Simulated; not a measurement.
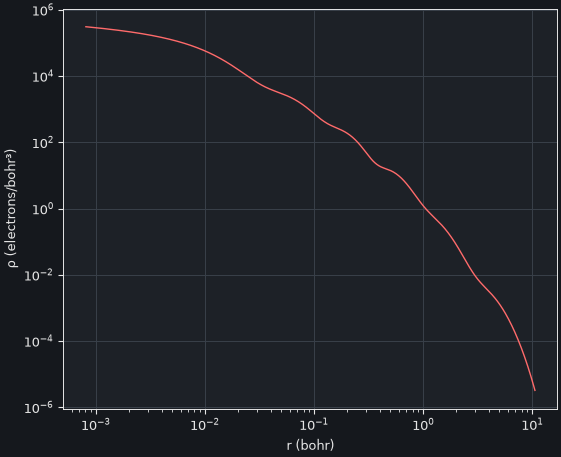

System: atomic samarium (Sm), configuration [Xe] 4f6 6s2 (high spin). Level of theory: scalar-relativistic Kohn-Sham, PBE, spin-polarised, spherical densities, finite nucleus. Computed with the in-house radial solver.

The plot shows the electron density ρ(r) on a logarithmic scale.

**Read the plot.**

The density falls from 310000 electrons/bohr³ at the inner end (r = 0.00081 bohr) to 0.001 at r = 5.29 bohr, a common measure of the size of an atom or ion. The highest occupied orbital, 6s down (⟨r⟩ = 4.42 bohr, −3.43 eV), is also the most diffuse and sets the fall-off far out: over the last part drawn ln ρ falls by 1.1 per bohr, against 2√(−2ε) = 1.0 for the pure exponential. The steps in the slope mark the shells; the radial density has its minima at 0.030, 0.13 and 0.39 bohr.

Time and hardware: the run behind this took 0.26 s (wall time) on one thread (processor not recorded).
